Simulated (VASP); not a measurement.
# How the atoms sit in Cs₂AgBiBr₆

Cs₂AgBiBr₆ (space group C2, No. 5), with a = 13.906 Å, b = 8.031 Å, c = 8.032 Å and β = 125.3°. Cell and atoms were relaxed with PBE with D3 dispersion in VASP.

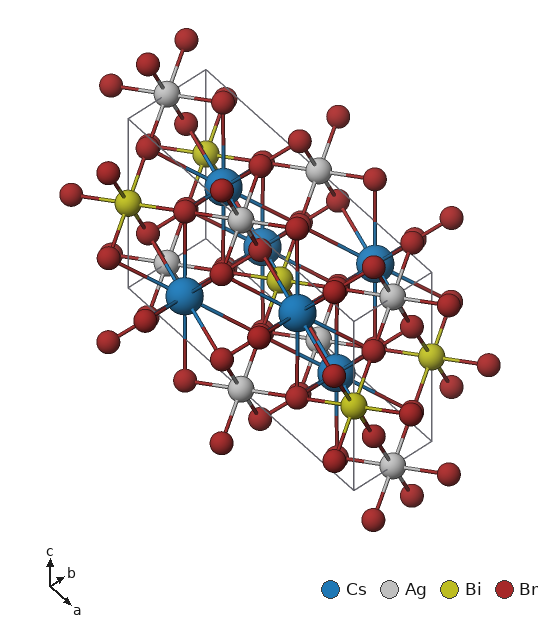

Thin lines mark the conventional cell. Atoms beyond the cell are drawn where they complete the neighbours of those inside.

**How many Br atoms surround each Cs, and how are they arranged?** Twelve Br, at the corners of a cuboctahedron, 4.00–4.03 Å away.

**How many Br atoms surround each Ag, and how are they arranged?** Six Br, at the corners of a regular octahedron, 2.81–2.82 Å away.

**By how many Br atoms is Bi surrounded, and in which shape?** Six Br, at the corners of a regular octahedron, 2.86 Å away.

Run time: 28 min on 4 MPI ranks of AMD EPYC 7R43 (Zen 3), shared host (VASP, cell relaxation, PBE with dispersion, Cs2AgBiBr6, 10 atoms, k-mesh 4×4×4, cutoff 400 eV).
